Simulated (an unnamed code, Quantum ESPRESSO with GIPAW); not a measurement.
# BaAl2Si2O8: from the crystal structure to its NMR spectrum

Wanted: NMR shieldings and quadrupolar couplings for each site of BaAl2Si2O8.

Method: DFT, PBEsol, plane-wave PAW (pslibrary 1.0.0 recipes), scalar-relativistic, GIPAW; a patched development version of the program, in Quantum ESPRESSO with GIPAW 8.0dev (patched build).

### Step 1. The starting structure

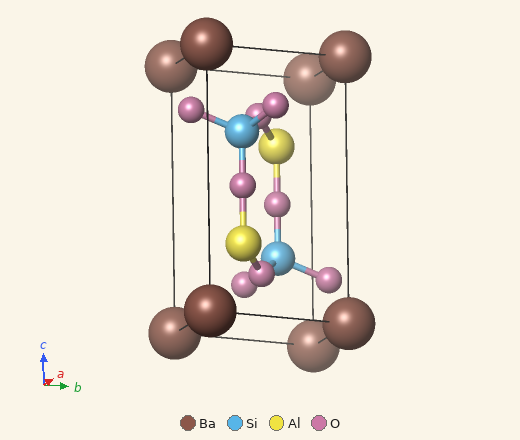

The starting structure, seen slightly off an axis (barium brown, silicon blue, aluminium yellow, oxygen pink). Some periodic images of atoms are drawn too.

Coordinates:

```cif
data_structure
_symmetry_space_group_name_H-M 'P-3m1'
_symmetry_Int_Tables_number 164
_cell_length_a 5.4187
_cell_length_b 5.4187
_cell_length_c 7.9187
_cell_angle_alpha 90.000
_cell_angle_beta 90.000
_cell_angle_gamma 120.000
_cell_volume 201.36
loop_
_atom_site_label
_atom_site_type_symbol
_atom_site_symmetry_multiplicity
_atom_site_Wyckoff_symbol
_atom_site_fract_x
_atom_site_fract_y
_atom_site_fract_z
_atom_site_occupancy
Ba1 Ba 1 a 0.00000 0.00000 0.00000 1
Si1 Si 2 d 0.33333 0.66667 0.28375 1
Al1 Al 2 d 0.66667 0.33333 0.29644 1
O1 O 2 d 0.66667 0.33333 0.51380 1
O2 O 6 i 0.49510 0.99021 0.20490 1
```

The cell is a computed entry of the Materials Project; it need not be the form that is stable at ambient conditions.

This structure had its atoms relaxed beforehand (DFT, PBEsol, plane-wave PAW (pslibrary 1.0.0 recipes), Quantum ESPRESSO with GIPAW), starting from the database entry, since shieldings follow bond lengths closely.

### Step 2. Self-consistent run

First the ground state. The response equations take the occupied wavefunctions as exact, so conv_thr is set much tighter than for an energy. No empty states are asked for: the response is solved without them. The mesh has a spacing of 0.34 Å⁻¹ at most. The PAW files were made with ld1.x from the pslibrary 1.0.0 recipes, with GIPAW reconstruction switched on.

Contents of scf.in:

```
&control
  calculation = 'scf'
  prefix = 'x'
  outdir = './tmp/'
  pseudo_dir = './'
/
&system
  ibrav = 0
  nat = 13
  ntyp = 4
  ecutwfc = 55
  ecutrho = 330
  nbnd = 36
/
&electrons
  conv_thr = 1.0d-10
  mixing_beta = 0.7
  electron_maxstep = 100
/
ATOMIC_SPECIES
  Ba 137.327 Ba.pbesol-spn-kjpaw_psl.1.0.0-gipaw.UPF
  Si 28.085 Si.pbesol-n-kjpaw_psl.1.0.0-gipaw.UPF
  Al 26.982 Al.pbesol-n-kjpaw_psl.1.0.0-gipaw.UPF
  O 15.999 O.pbesol-n-kjpaw_psl.1.0.0-gipaw.UPF
CELL_PARAMETERS angstrom
  5.41872431 0.00000000 0.00000000
  -2.70936216 4.69275291 0.00000000
  0.00000000 0.00000000 7.91866000
ATOMIC_POSITIONS crystal
  Ba -0.00000000 0.00000000 0.00000000
  Si 0.33333333 0.66666667 0.28375200
  Si 0.66666667 0.33333333 0.71624800
  Al 0.66666667 0.33333333 0.29643923
  Al 0.33333333 0.66666667 0.70356077
  O 0.66666667 0.33333333 0.51380283
  O 0.33333333 0.66666667 0.48619717
  O 0.49510499 0.99020999 0.20489600
  O 0.49510499 0.50489500 0.20489600
  O 0.00979001 0.50489500 0.20489600
  O 0.50489500 0.00979001 0.79510400
  O 0.50489500 0.49510499 0.79510400
  O 0.99020999 0.49510499 0.79510400
K_POINTS automatic
  4 4 3 0 0 0
```

The run is started by

```
$ mpirun -np 4 pw.x -nk 4 -in scf.in > scf.out
```

What it wrote:

```text
[...]
as large as its charge; the limit is 4.5
     Functions over the limit replaced by smooth ones with the moment of the charge, as mend_augmentation asks: 4
     This moves results (see INPUT_PW). Waves and levels in the save fit builds from 8.0dev_s219 on
     using ibrav=0 with symmetry is DISCOURAGED, use correct ibrav instead

     bravais-lattice index     =            0
     lattice parameter (alat)  =      10.2399  a.u.
     unit-cell volume          =    1358.8548 (a.u.)^3
     number of atoms/cell      =           13
     number of atomic types    =            4
     number of electrons       =        72.00
     number of Kohn-Sham states=           36
     kinetic-energy cutoff     =      55.0000  Ry
     charge density cutoff     =     330.0000  Ry
     scf convergence threshold =      1.0E-10
     mixing beta               =       0.7000
     number of iterations used =            8  plain     mixing
     Exchange-correlation= SLA-PW-PSX-PSC
                           (   1   4  10   8   0   0   0)
[...]
Ba               10.00   137.32700     Ba( 1.00)
     Si                4.00    28.08500     Si( 1.00)
     Al                3.00    26.98200     Al( 1.00)
     O                 6.00    15.99900     O ( 1.00)

     12 Sym. Ops., with inversion, found
[...]
number of k points=     9
[...]
Dense  grid:   137709 G-vectors     FFT dimensions: (  60,  60,  90)

     Smooth grid:    74747 G-vectors     FFT dimensions: (  50,  50,  72)

     Check: negative core charge=   -0.000002

     Initial potential from superposition of free atoms

     starting charge      71.9789, renormalised to      72.0000
     Starting wfcs are   53 randomized atomic wfcs

     Self-consistent Calculation

     iteration #  1     ecut=    55.00 Ry     beta= 0.70
     Davidson diagonalization with overlap
     ethr =  1.00E-02,  avg # of iterations =  2.0

     total energy              =    -926.22836201 Ry
     estimated scf accuracy    <       4.20228472 Ry

     iteration #  2     ecut=    55.00 Ry     beta= 0.70
     Davidson diagonalization with overlap
     ethr =  5.84E-03,  avg # of iterations =  6.8

     total energy              =    -928.58697011 Ry
     estimated scf accuracy    <       3.01355468 Ry

     iteration #  3     ecut=    55.00 Ry     beta= 0.70
     Davidson diagonalization with overlap
     ethr =  4.19E-03,  avg # of iterations =  2.0

     total energy              =    -928.34850525 Ry
     estimated scf accuracy    <       0.68381634 Ry

[...]
total energy              =    -929.05341769 Ry
[...]
iteration # 43     ecut=    55.00 Ry     beta= 0.70
     Davidson diagonalization with overlap
     ethr =  1.96E-12,  avg # of iterations =  7.1

     total energy              =    -929.05341769 Ry
     estimated scf accuracy    <          2.3E-09 Ry

     iteration # 44     ecut=    55.00 Ry     beta= 0.70
     Davidson diagonalization with overlap
     ethr =  1.96E-12,  avg # of iterations =  6.1

     End of self-consistent calculation
     [one-electron energies left out]

!    total energy              =    -929.05341769 Ry
     total all-electron energy =    -19594.220909 Ry
     estimated scf accuracy    <          9.4E-11 Ry

     The total energy is the sum of the following terms:
     one-electron contribution =    -160.71339021 Ry
     hartree contribution      =     120.91699783 Ry
     xc contribution           =     -97.68603475 Ry
     ewald contribution        =    -213.07254046 Ry
     one-center paw contrib.   =    -578.49845009 Ry

     convergence has been achieved in  44 iterations
[...]
JOB DONE.
```

Elapsed: 2.6 min, on 4 MPI ranks of Arm Neoverse V2, shared host; peak memory 1.2 GiB.

It converged in 44 cycles to an estimated accuracy of 9e-11 Ry, on 9 irreducible k-points.

### Step 3. Shieldings

A uniform field breaks periodicity, so gipaw.x applies it as a wave of small q and takes the limit. It solves for the first-order states, builds the induced current and gets the field at each nucleus by Biot–Savart; the PAW spheres add what the smooth waves miss near the nuclei. pawproj makes the reconstruction use the PAW data sets' own projectors.

Contents of nmr.in:

```
&inputgipaw
  job = 'nmr'
  prefix = 'x'
  tmp_dir = './tmp/'
  restart_mode = 'from_scratch'
  verbosity = 'low'
  q_gipaw = 0.01
  spline_ps = .true.
  conv_threshold = 1.0d-11
  use_nmr_macroscopic_shape = .false.
  pawproj(1) = .true.
  pawproj(2) = .true.
  pawproj(3) = .true.
  pawproj(4) = .true.
/
```

The run is started by

```
$ mpirun -np 4 gipaw.x -in nmr.in > nmr.out
```

What it wrote:

```text
[banner, memory and clock lines left out]
[a note of our patched build left out]

     Parallelizing q-star over 1 images

     IMPORTANT: XC functional enforced from input :
     Exchange-correlation= PBESOL
                           (   1   4  10   8   0   0   0)
     Any further DFT definition will be discarded
     Please, verify this is what you really want

     In Ba.pbesol-spn-kjpaw_psl.1.0.0-gipaw.UPF the largest augmentation function (projectors 4 and 5, L = 2) is 20.3 times
     as large as its charge; the limit is 4.5
     Functions over the limit replaced by smooth ones with the moment of the charge, as in the saved run: 4

     Check: negative core charge=   -0.000002
[...]
projs nearly linearly dependent: l=0  n1,n2= 1, 2  s=  0.99040722
[...]
WARNING: some symmetry operations do not permute x, y and z, so the susceptibility and the shape term are
     wrong: all shieldings move alike (in wurtzite BN nosym gave 13 and 6 ppm more at 3 and 6 points an axis).
     Run pw.x with nosym, and raise the mesh until the susceptibility stays

     alpha_pv=     51.6061 eV

     spline_ps is .false., expect some extrapolation errors

     q-space interpolation up to    66.00 Rydberg

     GIPAW job: nmr
     NMR macroscopic correction: no
[...]
Computing the magnetic susceptibility     isolve=0    ethr=  0.1000E-10
     Starting from scratch
     k-point #    1 of     9      pool #  1    cpu time:       2.0
[...]
End of magnetic susceptibility calculation

     f-sum rule (1st term):
           -71.0258         -0.0000          0.0000
            -0.0000        -71.0258         -0.0000
             0.0000          0.0000        -71.0199

     f-sum rule (2nd term):
            -1.0608         -0.0000         -0.0000
            -0.0000         -1.0608         -0.0000
             0.0000          0.0000         -1.0623

     f-sum rule (should be   -72.0792):
           -72.0866         -0.0000         -0.0000
            -0.0000        -72.0866         -0.0000
             0.0000          0.0000        -72.0822

[... susceptibilities left out ...]
     Contributions to the NMR chemical shifts: -------------------------------

     Macroscopic shape contribution in ppm:                    0.00
             0.0000          0.0000          0.0000
             0.0000          0.0000          0.0000
             0.0000          0.0000          0.0000

     Core contribution in ppm:

     Atom  1  Ba  pos: (  0.000000  0.000000  0.000000)  core sigma:        6128.20
     Atom  2  Si  pos: ( -0.000000  0.577350  0.414661)  core sigma:         836.91
     Atom  3  Si  pos: (  0.500000  0.288675  1.046690)  core sigma:         836.91
     Atom  4  Al  pos: (  0.500000  0.288675  0.433202)  core sigma:         765.91
     Atom  5  Al  pos: ( -0.000000  0.577350  1.028149)  core sigma:         765.91
     Atom  6  O   pos: (  0.500000  0.288675  0.750846)  core sigma:         270.50
     Atom  7  O   pos: ( -0.000000  0.577350  0.710505)  core sigma:         270.50
     Atom  8  O   pos: ( -0.000000  0.857547  0.299425)  core sigma:         270.50
     Atom  9  O   pos: (  0.242657  0.437252  0.299425)  core sigma:         270.50
     Atom 10  O   pos: ( -0.242657  0.437252  0.299425)  core sigma:         270.50
     Atom 11  O   pos: (  0.500000  0.008478  1.161926)  core sigma:         270.50
     Atom 12  O   pos: (  0.257343  0.428773  1.161926)  core sigma:         270.50
     Atom 13  O   pos: (  0.742657  0.428773  1.161926)  core sigma:         270.50

     Bare contribution in ppm:

     Atom  1  Ba  pos: (  0.000000  0.000000  0.000000)  bare sigma:         112.63
[...]
Atom  2  Si  pos: ( -0.000000  0.577350  0.414661)  bare sigma:         -28.12
[...]
Atom  3  Si  pos: (  0.500000  0.288675  1.046690)  bare sigma:         -28.12
[...]
Atom  4  Al  pos: (  0.500000  0.288675  0.433202)  bare sigma:         -18.39
[...]
Atom  5  Al  pos: ( -0.000000  0.577350  1.028149)  bare sigma:         -18.39
[...]
Atom  6  O   pos: (  0.500000  0.288675  0.750846)  bare sigma:          58.51
[...]
Atom  7  O   pos: ( -0.000000  0.577350  0.710505)  bare sigma:          58.51
[...]
Atom  8  O   pos: ( -0.000000  0.857547  0.299425)  bare sigma:          51.94
[...]
Atom  9  O   pos: (  0.242657  0.437252  0.299425)  bare sigma:          51.94
[...]
Atom 10  O   pos: ( -0.242657  0.437252  0.299425)  bare sigma:          51.94
[...]
Atom 11  O   pos: (  0.500000  0.008478  1.161926)  bare sigma:          51.94
[...]
Atom 12  O   pos: (  0.257343  0.428773  1.161926)  bare sigma:          51.94
[...]
Atom 13  O   pos: (  0.742657  0.428773  1.161926)  bare sigma:          51.94
[...]
Diamagnetic contribution in ppm:

     Atom  1  Ba  pos: (  0.000000  0.000000  0.000000)  dia sigma:         -38.21
[...]
Atom  2  Si  pos: ( -0.000000  0.577350  0.414661)  dia sigma:           1.88
[...]
Atom  7  O   pos: ( -0.000000  0.577350  0.710505)  para sigma:          66.73
[...]
Atom  8  O   pos: ( -0.000000  0.857547  0.299425)  para sigma:          51.39
[...]
Atom  9  O   pos: (  0.242657  0.437252  0.299425)  para sigma:          51.39
[...]
Atom 10  O   pos: ( -0.242657  0.437252  0.299425)  para sigma:          51.39
[...]
Atom 11  O   pos: (  0.500000  0.008478  1.161926)  para sigma:          51.39
[...]
Atom 12  O   pos: (  0.257343  0.428773  1.161926)  para sigma:          51.39
[...]
Atom 13  O   pos: (  0.742657  0.428773  1.161926)  para sigma:          51.39
[...]
Paramagnetic US occ-occ contribution in ppm:

     Atom  1  Ba  pos: (  0.000000  0.000000  0.000000)  para_oo sigma:          -2.30
[...]
Atom  2  Si  pos: ( -0.000000  0.577350  0.414661)  para_oo sigma:          -3.28
[...]
Atom  3  Si  pos: (  0.500000  0.288675  1.046690)  para_oo sigma:          -3.28
[...]
Atom  4  Al  pos: (  0.500000  0.288675  0.433202)  para_oo sigma:          -2.25
[...]
Atom  5  Al  pos: ( -0.000000  0.577350  1.028149)  para_oo sigma:          -2.25
[...]
Atom  6  O   pos: (  0.500000  0.288675  0.750846)  para_oo sigma:          -1.63
[...]
Atom  7  O   pos: ( -0.000000  0.577350  0.710505)  para_oo sigma:          -1.63
[...]
Atom  8  O   pos: ( -0.000000  0.857547  0.299425)  para_oo sigma:          -1.38
[...]
Atom  9  O   pos: (  0.242657  0.437252  0.299425)  para_oo sigma:          -1.38
[...]
Atom 10  O   pos: ( -0.242657  0.437252  0.299425)  para_oo sigma:          -1.38
[...]
Atom 11  O   pos: (  0.500000  0.008478  1.161926)  para_oo sigma:          -1.38
[...]
Atom 12  O   pos: (  0.257343  0.428773  1.161926)  para_oo sigma:          -1.38
[...]
Atom 13  O   pos: (  0.742657  0.428773  1.161926)  para_oo sigma:          -1.38
[...]
Paramagnetic US L_R Q_R contribution in ppm:

     Atom  1  Ba  pos: (  0.000000  0.000000  0.000000)  para_lq sigma:        2434.57
[...]
Atom  2  Si  pos: ( -0.000000  0.577350  0.414661)  para_lq sigma:           1.12
[...]
Atom  3  Si  pos: (  0.500000  0.288675  1.046690)  para_lq sigma:           1.12
[...]
Atom  4  Al  pos: (  0.500000  0.288675  0.433202)  para_lq sigma:          -2.09
[...]
Atom  5  Al  pos: ( -0.000000  0.577350  1.028149)  para_lq sigma:          -2.09
[...]
Atom  6  O   pos: (  0.500000  0.288675  0.750846)  para_lq sigma:        -206.86
[...]
Atom  7  O   pos: ( -0.000000  0.577350  0.710505)  para_lq sigma:        -206.86
[...]
Atom  8  O   pos: ( -0.000000  0.857547  0.299425)  para_lq sigma:        -205.84
[...]
Atom  9  O   pos: (  0.242657  0.437252  0.299425)  para_lq sigma:        -205.84
[...]
Atom 10  O   pos: ( -0.242657  0.437252  0.299425)  para_lq sigma:        -205.84
[...]
Atom 11  O   pos: (  0.500000  0.008478  1.161926)  para_lq sigma:        -205.84
[...]
Atom 12  O   pos: (  0.257343  0.428773  1.161926)  para_lq sigma:        -205.84
[...]
Atom 13  O   pos: (  0.742657  0.428773  1.161926)  para_lq sigma:        -205.84
[...]
Total NMR chemical shifts in ppm: ---------------------------------------
     (adopting the Simpson convention for anisotropy and asymmetry)-----------

     Atom  1  Ba  pos: (  0.000000  0.000000  0.000000)  Total sigma:        5520.40
          5484.1713         -0.0000         -0.0000
            -0.0000       5484.1713         -0.0000
            -0.0000         -0.0000       5592.8551

     Ba      1    anisotropy:    108.68    eta:    0.0000
[...]
Atom  2  Si  pos: ( -0.000000  0.577350  0.414661)  Total sigma:         406.15
           400.4434          0.0000          0.0000
             0.0000        400.4434         -0.0000
             0.0000         -0.0000        417.5772

     Si      2    anisotropy:     17.13    eta:    0.0000
[...]
Atom  3  Si  pos: (  0.500000  0.288675  1.046690)  Total sigma:         406.15
[... its tensor is left out ...]
     Atom  4  Al  pos: (  0.500000  0.288675  0.433202)  Total sigma:         491.48
           486.7932          0.0000         -0.0000
             0.0000        486.7932          0.0000
            -0.0000          0.0000        500.8593

     Al      4    anisotropy:     14.07    eta:    0.0000
[...]
Atom  5  Al  pos: ( -0.000000  0.577350  1.028149)  Total sigma:         491.48
[... its tensor is left out ...]
     Atom  6  O   pos: (  0.500000  0.288675  0.750846)  Total sigma:         205.61
           184.2217         -0.0000         -0.0000
            -0.0000        184.2217          0.0000
            -0.0000          0.0000        248.3923

     O       6    anisotropy:     64.17    eta:    0.0000
[...]
Atom  7  O   pos: ( -0.000000  0.577350  0.710505)  Total sigma:         205.61
[... its tensor is left out ...]
     Atom  8  O   pos: ( -0.000000  0.857547  0.299425)  Total sigma:         184.69
           180.9882         -0.0000          0.0000
            -0.0000        198.0635         -7.3279
             0.0000         -7.5071        175.0149

     O       8    anisotropy:     23.33    eta:    0.5242
[...]
Atom  9  O   pos: (  0.242657  0.437252  0.299425)  Total sigma:         184.69
[... its tensor is left out ...]
     Atom 10  O   pos: ( -0.242657  0.437252  0.299425)  Total sigma:         184.69
[... its tensor is left out ...]
     Atom 11  O   pos: (  0.500000  0.008478  1.161926)  Total sigma:         184.69
[... its tensor is left out ...]
     Atom 12  O   pos: (  0.257343  0.428773  1.161926)  Total sigma:         184.69
[... its tensor is left out ...]
     Atom 13  O   pos: (  0.742657  0.428773  1.161926)  Total sigma:         184.69
[... its tensor is left out ...]
```

Run time: 10 min. Hardware: 4 MPI ranks; peak memory 0.73 GiB.

The f-sum rule is met to 0.0074 of 72.1 (0.01 %). Converged shieldings require that this miss be small, but a small miss does not prove them. gipaw.x warns that with these symmetry operations the susceptibility and the shape term are unreliable; the other terms are not touched. This build smooths some augmentation functions of the files as it reads them, which, it says, moves results; by how much was not measured here.

From the symmetric part of each tensor, with principal values σ11 ≤ σ22 ≤ σ33: σ_iso is their mean, the span is σ33 − σ11 and the skew 3(σ_iso − σ22)/span. (gipaw.x prints an anisotropy in another convention.)

```
site  atom no.  atoms in cell  σ_iso (ppm)  span (ppm)  skew
  Ba         1              1         5520         109  1.00
  Si         2              2        406.2        17.1  1.00
  Al         4              2        491.5        14.1  1.00
O(1)         6              2        205.6        64.2  1.00
O(2)         8              6        184.7        27.4  0.41
```

The macroscopic shape term is switched off. For a spherical sample the valence susceptibility of this run would add about 7 ppm to every site, a rough estimate, since the susceptibility converges slowly and lacks part of the PAW terms, above all in hexagonal and trigonal cells. Differences within the crystal don't depend on it, but shieldings of different compounds can't be compared to better than a few ppm without it.

An axis of order three or more runs through Ba, Si, Al and O(1), so two principal values coincide and the skew is ±1. In this run the largest span among the lighter atoms is that of O(1) (site symmetry 3m), with principal values 184.2, 184.2 and 248.4 ppm.

How the isotropic values are made up (ppm). The core part is that of the free atom's core; bare is the current of the smooth valence states; the last two are what the PAW spheres add to the diamagnetic and the paramagnetic current:

```
site    core   bare  reconstruction, dia  reconstruction, para
  Ba  6128.2  112.6                -38.2                -682.2
  Si   836.9  -28.1                  1.9                -404.5
  Al   765.9  -18.4                  2.5                -258.5
O(1)   270.5   58.5                 18.4                -141.8
O(2)   270.5   51.9                 18.1                -155.8
```

(Continued in part 2 of 2.)

[Banner, clock, file and message-heading lines were taken out of the pw.x and gipaw.x logs.]

[Logs are printed without paths, hosts, clocks, repeated set-up lines and the standing remarks that a program may print on its own settings, such as how far it seeks lower states.]

[Hosts, paths, dates, database ids (printed as entryN), source tags and the programs' standing remarks are cut or masked in the printed files.]

[Where no reference line passes its bar on scatter, no shift is given, so a measured shift of this compound may stand uncompared.]
